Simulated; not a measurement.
# Br_i in LiBr: formation energy and charge states

A Br interstitial, placed in a void with 8 neighbours (Br_i) in LiBr (Fm3̄m), in a supercell of 54 atoms, by r²SCAN, at geometries from PBEsol. Zero on the horizontal axis is the valence edge.

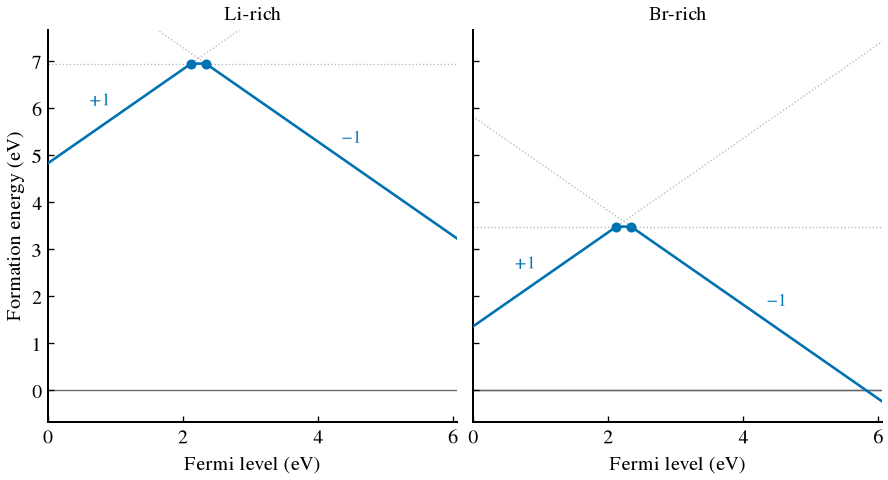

From the valence edge to the conduction edge the lowest charge state goes +1 → 0 → −1. The transition levels are ε(+1/0) = 2.13 eV and ε(0/−1) = 2.34 eV above the valence edge. Going from Li-rich to Br-rich conditions lowers all formation energies by 3.47 eV and leaves the transition levels where they are. Dotted lines continue the other charge states. Under Br-rich conditions the energy falls below zero for some positions of the Fermi level, where the crystal would take up the defect by itself. Each limit is set by that element alone; where another compound of these elements is stable, the true range is narrower. Charge states from +1 to −1 were run. Only this site was run; in some charge states another one may be lower. The corrections for finite cell size reach 0.43 eV. The gap is 6.06 eV in r²SCAN, as a rule still less than the measured one.

Values given without a source come from calculations.

Measured cost of this study's runs, whether or not they are used above, all on 4 threads of Arm Neoverse N1, shared host:

| run | level | formula | atoms | charge | k-mesh | cutoff | wall time |
| --- | --- | --- | --- | --- | --- | --- | --- |
| SCF | r2SCAN | Li27Br28 | 55 | -1 | 2×2×2 | 500 eV | 2.1 min |
| SCF | r2SCAN, spin-polarised | Li27Br28 | 55 | 0 | 2×2×2 | 500 eV | 7.7 min |
| SCF | r2SCAN | Li27Br28 | 55 | +1 | 2×2×2 | 500 eV | 2.5 min |
| SCF | r2SCAN, spin-polarised | Li27Br28 | 55 | +1 | 2×2×2 | 500 eV | 7.7 min |
| SCF and bands | r2SCAN | LiBr | 2 | 0 | 6×6×6 | 500 eV | 3.3 s |
| place-levels (post-processing) | r2SCAN | Li27Br28 | 55 | 0 | – | – | 0.43 s |

Each time is that of one step. Some steps read the files of earlier runs, which need not all be listed here.
